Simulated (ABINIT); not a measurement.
**Run report: TiAl3, phonon calculation (part 1 of 2)**

The run: phonon calculation of TiAl3 (I4/mmm, 4 atoms in the cell). Method and program: Kohn-Sham DFT of a periodic cell, LDA, PseudoDojo NC SR LDA v0.4.1 standard, no spin polarisation (ABINIT 10.8.3).

The structure derives from a Materials Project entry.

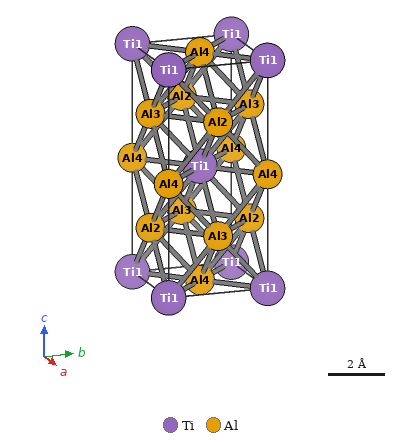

Fig. 1: The structure (ball-and-stick view of the cell 2 times as large as that of the calculation, set on its symmetry axes, seen slightly off an axis; atoms are numbered from 1 in the order of the input). An atom can appear more than once, as a periodic image. Near neighbours in the periodic cell (some may lie outside the picture): Ti has 12 Al at 2.67 to 2.84 Å; Al has 8 Al at 2.67 to 2.84 Å and 4 Ti at 2.67 to 2.84 Å.

### Input file
```
# Datasets
ndtset 2

# Pseudopotentials
pp_dirpath "./"
pseudos "Ti.upf, Al.upf"

# Structure
acell 3*1.0 Angstrom
rprim
    -1.8877632100     1.8877632100     4.2350471900
     1.8877632100    -1.8877632100     4.2350471900
     1.8877632100     1.8877632100    -4.2350471900
ntypat 2
znucl 22 13
natom 4
typat 1 2 2 2
chkprim 0
chksymtnons 0
tolsym 1.0e-6
xred
            0.0            0.0            0.0
            1/4            3/4            1/2
            3/4            1/4            1/2
            1/2            1/2            0.0

# Plane-wave basis
ecut 42.0
ecutsm 0.5

# k points
ngkpt 10 10 10
nshiftk 1
shiftk 0.0 0.0 0.0

# Exchange and correlation
ixc 7

# Bands and occupations
nband 19
occopt 7
tsmear 0.1 eV

# SCF cycle
nstep 80

# Output
prteig 0
prtebands 0
prtwf 0
prtden 0
prtpot 0

# Dataset 1: ground state
kptopt1 1
tolvrs1 1.0e-15
prtwf1 1
tolwfr1 1.0e-14
nbdbuf1 4
nline1 6

# Dataset 2: response at q = 0 to atomic displacements
rfphon2 1
rfatpol2 1 4
rfdir2 1 1 1
getwfk2 1
kptopt2 2
nqpt2 1
qpt2 0.0 0.0 0.0
tolvrs2 1.0e-9
```

### File mrgddb.in
```
merged_DDB
TiAl3
2
runo_DS1_DDB
runo_DS2_DDB
```

### File anaddb.abi
```
ddb_filepath "merged_DDB"
output_file "anaddb.abo"
outdata_prefix "ana"
asr 1
chneut 0
dipdip 0
dieflag 0
enunit 0
eivec 0
nph1l 1
qph1l 0.0 0.0 0.0 1.0
```

Machine: 4 threads of AMD EPYC (Zen 5), 32 GiB of memory available, shared host.

Launched with:
```bash
mpirun --bind-to none -np 4 abinit run.abi > log 2>&1
mrgddb < mrgddb.in > mrgddb.log 2>&1
anaddb anaddb.abi > anaddb.log 2>&1
```

### Output
```
.Version 10.8.3 of ABINIT
 DATASET    1 : space group I4/m m m (#139); Bravais tI (body-center tetrag.)
================================================================================
 Values of the parameters that define the memory need for DATASET  1.
     intxc =       0    ionmov =       0      iscf =       7    lmnmax =       6
     lnmax =       6     mgfft =      60  mpssoang =       3    mqgrid =    3001
     natom =       4  nloc_mem =       1    nspden =       1   nspinor =       1
    nsppol =       1      nsym =      16    n1xccc =    2501    ntypat =       2
    occopt =       7   xclevel =       1
       mpw =        5338          nfft =      216000          nkpt =         102
================================================================================
================================================================================

 DATASET    2 : space group I4/m m m (#139); Bravais tI (body-center tetrag.)
================================================================================
 Values of the parameters that define the memory need for DATASET  2 (RF).
     intxc =       0      iscf =       7    lmnmax =       6     lnmax =       6
     mgfft =      60  mpssoang =       3    mqgrid =    3001     natom =       4
  nloc_mem =       1    nspden =       1   nspinor =       1    nsppol =       1
      nsym =      16    n1xccc =    2501    ntypat =       2    occopt =       7
   xclevel =       1
      nfft =      216000          nkpt =         504
================================================================================
================================================================================

--------------------------------------------------------------------------------
------------- Echo of variables that govern the present computation ------------
--------------------------------------------------------------------------------
 -outvars: echo values of preprocessed input variables --------
            acell      1.8897261259E+00  1.8897261259E+00  1.8897261259E+00 Bohr
              amu      4.78800000E+01  2.69815390E+01
          chkprim           0
      chksymtnons           0
             ecut      4.20000000E+01 Hartree
           ecutsm      5.00000000E-01 Hartree
           getwfk1          0
           getwfk2          1
                       outvar_i_n : Printing only first  50 k-points.
              ixc           7
           jdtset        1    2
                       outvar_i_n : Printing only first  50 k-points.
           kptopt1          1
           kptopt2          2
         kptrlatt       10    0    0      0   10    0      0    0   10
          kptrlen      7.13471091E+01
            natom           4
            nband1         19
            nband2         19
           nbdbuf1          4
           nbdbuf2          2
           ndtset           2
            ngfft          60      60      60
             nkpt1        102
             nkpt2        504
            nline1          6
            nline2          4
             nqpt1          0
             nqpt2          1
            nstep          80
             nsym          16
           ntypat           2
                       prtocc : prtvol=0, do not print more k-points.
                       prtocc : prtvol=0, do not print more k-points.
           occopt           7
        optdriver1          0
        optdriver2          1
           prtden           0
        prtebands           0
           prteig           0
            prtwf1          1
            prtwf2          0
           rfphon1          0
           rfphon2          1
            rprim     -1.8877632100E+00  1.8877632100E+00  4.2350471900E+00
                       1.8877632100E+00 -1.8877632100E+00  4.2350471900E+00
                       1.8877632100E+00  1.8877632100E+00 -4.2350471900E+00
          spgroup         139
           tolsym      1.00000000E-06
           tolvrs1     1.00000000E-15
           tolvrs2     1.00000000E-09
           tolwfr1     1.00000000E-14
           tolwfr2     0.00000000E+00
           tsmear      3.67493222E-03 Hartree
            typat      1  2  2  2
                       outvars : Printing only first  50 k-points.
           xangst      0.0000000000E+00  0.0000000000E+00  0.0000000000E+00
                       1.8877632100E+00 -1.1750094465E-16  2.1175235950E+00
                       1.3020998026E-16  1.8877632100E+00  2.1175235950E+00
                      -8.4660004335E-18 -8.4660004335E-18  4.2350471900E+00
            xcart      0.0000000000E+00  0.0000000000E+00  0.0000000000E+00
                       3.5673554575E+00 -2.2204460493E-16  4.0015396597E+00
                       2.4606120156E-16  3.5673554575E+00  4.0015396597E+00
                      -1.5998422201E-17 -1.5998422201E-17  8.0030793194E+00
             xred      0.0000000000E+00  0.0000000000E+00  0.0000000000E+00
                       2.5000000000E-01  7.5000000000E-01  5.0000000000E-01
                       7.5000000000E-01  2.5000000000E-01  5.0000000000E-01
                       5.0000000000E-01  5.0000000000E-01 -4.4846728597E-18
            znucl       22.00000   13.00000

================================================================================

 chkinp: Checking input parameters for consistency, jdtset=   1.

 chkinp: Checking input parameters for consistency, jdtset=   2.

================================================================================
== DATASET  1 ==================================================================

--- !DatasetInfo
iteration_state: {dtset: 1, }
dimensions: {natom: 4, nkpt: 102, mband: 19, nsppol: 1, nspinor: 1, nspden: 1, mpw: 5338, }
cutoff_energies: {ecut:  42.0, pawecutdg:  -1.0, }
electrons: {nelect:   2.10000000E+01, charge:   0.00000000E+00, occopt:   7.00000000E+00, tsmear:   3.67493222E-03, }
meta: {optdriver: 0, ionmov: 0, optcell: 0, iscf: 7, paral_kgb: 0, }
...

 Exchange-correlation functional for the present dataset will be:
  LDA: Perdew-Wang 92 LSD fit to Ceperley-Alder data - ixc=7
  J.P.Perdew and Y.Wang, PRB 45, 13244 (1992)

 Real(R)+Recip(G) space primitive vectors, cartesian coordinates (Bohr,Bohr^-1):
 R(1)= -3.5673555  3.5673555  8.0030793  G(1)=  0.0000000  0.1401598  0.0624760
 R(2)=  3.5673555 -3.5673555  8.0030793  G(2)=  0.1401598  0.0000000  0.0624760
 R(3)=  3.5673555  3.5673555 -8.0030793  G(3)=  0.1401598  0.1401598  0.0000000
 Unit cell volume ucvol=  4.0738955E+02 bohr^3
 Angles (23,13,12)=  1.35694343E+02  1.35694343E+02  6.44532411E+01 degrees

 getcut: wavevector=  0.0000  0.0000  0.0000  ngfft=  60  60  60
         ecut(hartree)=     42.000   => boxcut(ratio)=   2.17500

--- Pseudopotential description ------------------------------------------------
- pspini: atom type   1  psp file is ./Ti.upf
  22.00000  12.00000  180309                  znucl, zion, pspdat
12 -1012 2 -1 1568                            pspcod,pspxc,lmax,lloc,mmax
     nproj     2     2     2

- pspini: atom type   2  psp file is ./Al.upf
  13.00000   3.00000  180309                  znucl, zion, pspdat
12 -1012 2 -1 1854                            pspcod,pspxc,lmax,lloc,mmax
     nproj     2     2     2

   3.47902934E+02                                ecore*ucvol(ha*bohr**3)
--------------------------------------------------------------------------------

================================================================================

--- !BeginCycle
iteration_state: {dtset: 1, }
solver: {iscf: 7, nstep: 80, nline: 6, wfoptalg: 0, }
tolerances: {tolwfr: 1.00E-14, tolvrs: 1.00E-15, }
...

     iter   Etot(hartree)      deltaE(h)  residm     vres2
 ETOT  1  -66.458411625019    -6.646E+01 3.234E-02 8.095E+01
 ETOT  2  -66.497097797215    -3.869E-02 1.568E-04 4.280E+00
 ETOT  3  -66.496225762352     8.720E-04 3.045E-05 1.541E+01
 ETOT  4  -66.497302035882    -1.076E-03 7.941E-06 2.746E-02
 ETOT  5  -66.497304121219    -2.085E-06 7.549E-08 6.770E-04
 ETOT  6  -66.497304177964    -5.675E-08 8.529E-09 3.251E-05
 ETOT  7  -66.497304180878    -2.914E-09 1.186E-10 6.574E-07
 ETOT  8  -66.497304180917    -3.932E-11 1.899E-11 2.111E-08
 ETOT  9  -66.497304180917    -1.279E-13 3.332E-13 5.063E-11
 ETOT 10  -66.497304180918    -1.066E-12 6.770E-14 3.676E-12
 ETOT 11  -66.497304180918     8.384E-13 9.227E-15 4.323E-14
 ETOT 12  -66.497304180918    -2.274E-13 9.211E-15 1.156E-16

 At SCF step   12  max residual=  9.21E-15 < tolwfr=  1.00E-14 AND vres2   =  1.16E-16 < tolvrs=  1.00E-15 =>converged.

 Cartesian components of stress tensor (hartree/bohr^3)
  sigma(1 1)= -6.26899792E-07  sigma(3 2)=  0.00000000E+00
  sigma(2 2)= -6.26899792E-07  sigma(3 1)=  0.00000000E+00
  sigma(3 3)=  6.49931183E-07  sigma(2 1)=  0.00000000E+00

--- !ResultsGS
iteration_state: {dtset: 1, }
comment   : Summary of ground state results
lattice_vectors:
- [ -3.5673555,   3.5673555,   8.0030793, ]
- [  3.5673555,  -3.5673555,   8.0030793, ]
- [  3.5673555,   3.5673555,  -8.0030793, ]
lattice_lengths: [   9.46051,    9.46051,    9.46051, ]
lattice_angles: [135.694, 135.694,  64.453, ] # degrees, (23, 13, 12)
lattice_volume:   4.0738955E+02
convergence: {deltae: -2.274E-13, res2:  1.156E-16, residm:  9.211E-15, diffor: null, }
etotal    :  -6.64973042E+01
entropy   :   0.00000000E+00
fermie    :   3.20815812E-01
cartesian_stress_tensor: # hartree/bohr^3
- [ -6.26899792E-07,   0.00000000E+00,   0.00000000E+00, ]
- [  0.00000000E+00,  -6.26899792E-07,   0.00000000E+00, ]
- [  0.00000000E+00,   0.00000000E+00,   6.49931183E-07, ]
pressure_GPa:   5.9221E-03
xred      :
- [  0.0000E+00,   0.0000E+00,   0.0000E+00, Ti]
- [  2.5000E-01,   7.5000E-01,   5.0000E-01, Al]
- [  7.5000E-01,   2.5000E-01,   5.0000E-01, Al]
- [  5.0000E-01,   5.0000E-01,  -4.4847E-18, Al]
cartesian_forces: # hartree/bohr
- [ -0.00000000E+00,  -0.00000000E+00,  -0.00000000E+00, ]
- [ -0.00000000E+00,  -0.00000000E+00,  -0.00000000E+00, ]
- [ -0.00000000E+00,  -0.00000000E+00,  -0.00000000E+00, ]
- [ -0.00000000E+00,  -0.00000000E+00,  -0.00000000E+00, ]
force_length_stats: {min:   0.00000000E+00, max:   0.00000000E+00, mean:   0.00000000E+00, }
...

 Integrated electronic density in atomic spheres:
 ------------------------------------------------
 Atom  Sphere_radius  Integrated_density
    1        2.00000          9.59844620
    2        2.00000          0.96948036
    3        2.00000          0.96948036
    4        2.00000          0.97909080
================================================================================

 ----iterations are completed or convergence reached----

 Mean square residual over all n,k,spin=   36.922E-16; max=  92.106E-16
 reduced coordinates (array xred) for    4 atoms
       0.000000000000      0.000000000000      0.000000000000
       0.250000000000      0.750000000000      0.500000000000
       0.750000000000      0.250000000000      0.500000000000
       0.500000000000      0.500000000000     -0.000000000000
 rms dE/dt=  0.0000E+00; max dE/dt=  0.0000E+00; dE/dt below (all hartree)
    1       0.000000000000      0.000000000000      0.000000000000
    2       0.000000000000      0.000000000000      0.000000000000
    3       0.000000000000      0.000000000000      0.000000000000
    4       0.000000000000      0.000000000000      0.000000000000

 cartesian coordinates (angstrom) at end:
    1      0.00000000000000     0.00000000000000     0.00000000000000
    2      1.88776321000000    -0.00000000000000     2.11752359500000
    3      0.00000000000000     1.88776321000000     2.11752359500000
    4     -0.00000000000000    -0.00000000000000     4.23504719000000

 cartesian forces (hartree/bohr) at end:
    1     -0.00000000000000    -0.00000000000000    -0.00000000000000
    2     -0.00000000000000    -0.00000000000000    -0.00000000000000
    3     -0.00000000000000    -0.00000000000000    -0.00000000000000
    4     -0.00000000000000    -0.00000000000000    -0.00000000000000
 frms,max,avg= 0.0000000E+00 0.0000000E+00   0.000E+00  0.000E+00  0.000E+00 h/b
```
